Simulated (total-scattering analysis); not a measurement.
# Thermal motion in the rock-salt solid solution (Na₀.₅₂,Rb₀.₂₉,K₀.₁₈)I

512 atoms of the rock-salt solid solution (Na₀.₅₂,Rb₀.₂₉,K₀.₁₈)I were heated step by step at zero pressure. The method: classical molecular dynamics, Lennard-Jones and Coulomb ion parameters for SPC/E (Joung and Cheatham, J. Phys. Chem. B 112, 9020 (2008)), full charges. On the left stands the X-ray G(r) at four temperatures, each an average over 5.2 ps, on the right the mean square displacement along one direction. The run at 960 K is left out, neither a sound crystal nor a full liquid.

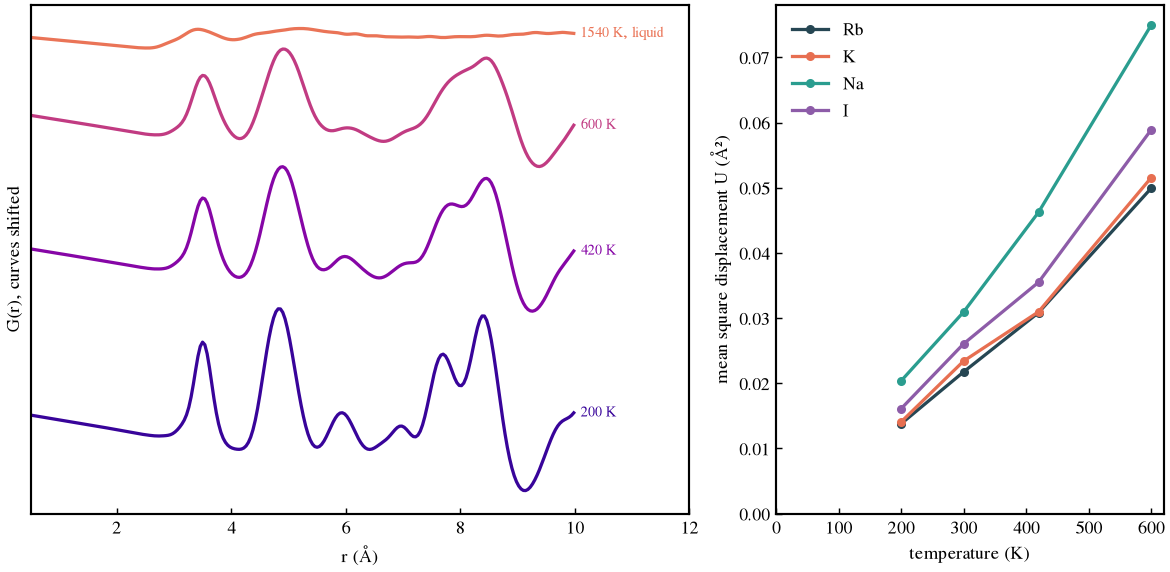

The peaks of G(r) are the distances between atoms; small ripples between them can come from the limited range of Q. Heating makes them wider and lower, since every atom swings further: U of I grows from 0.016 Å² at 200 K to 0.059 Å² at 600 K. Over that range T rises 3.0-fold and U between 3.6-fold (Rb) and 3.7-fold (Na), more than in proportion, since the vibrations aren't quite harmonic. The motion is classical, so U goes to zero with the temperature; real atoms keep their zero-point motion. The crystal still holds at 600 K, and the run at 1540 K is liquid. The melting point can't be read off from that: a small perfect crystal without a surface overheats, so it may even lie below 600 K.

Unless a measurement is named, the values are calculated.

Cost of the run (LAMMPS, dynamics of 58500 steps in all, K47Rb75Na134I256, 512 atoms): 77 s of wall time on 1 thread of Intel Xeon 6975P-C (Granite Rapids), shared host.
